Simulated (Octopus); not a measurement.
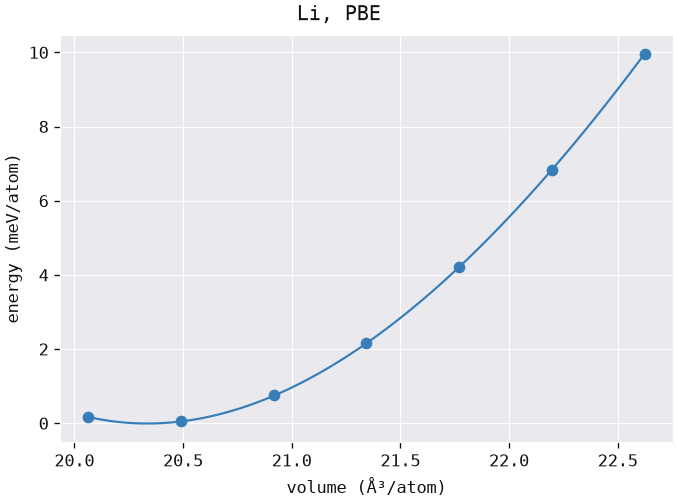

The plot gives the computed energy against volume for Li, space group P6_3/mmc (No. 194).

Cell as given: a = 3.111 Å, b = 3.111 Å, c = 5.093 Å, α = 90.00°, β = 90.00°, γ = 120.00°; 2 atoms.

Method: DFT on a real-space grid with pseudopotentials, no spin polarisation; energies at scaled volumes of the given cell, shape and fractions fixed, counted from the fit's minimum, third-order Birch-Murnaghan fit (Octopus 16.4). Level: PBE.

k mesh 10×10×5; occupations Fermi–Dirac; smearing width 0.05 eV; potentials pseudodojo_pbe; program settings grid points 24,24,39.

**Give the fitted equation-of-state parameters.**

A third-order Birch–Murnaghan fit gives V0 = 20.34 Å³/atom, B0 = 15.2 GPa and B′ = 4.7.

Limits of the calculation: shape and atomic fractions are frozen while scaling, which makes layered, chain and framework solids too stiff.

Run times: 8 timed runs behind this (PBE equation of state; inputs of 2 atoms) needed 2.6 to 21 min of wall time each (median 3.1 min), on one thread of Intel Xeon Platinum 8559C (Emerald Rapids). The hosts were shared with other jobs, which can slow a run.
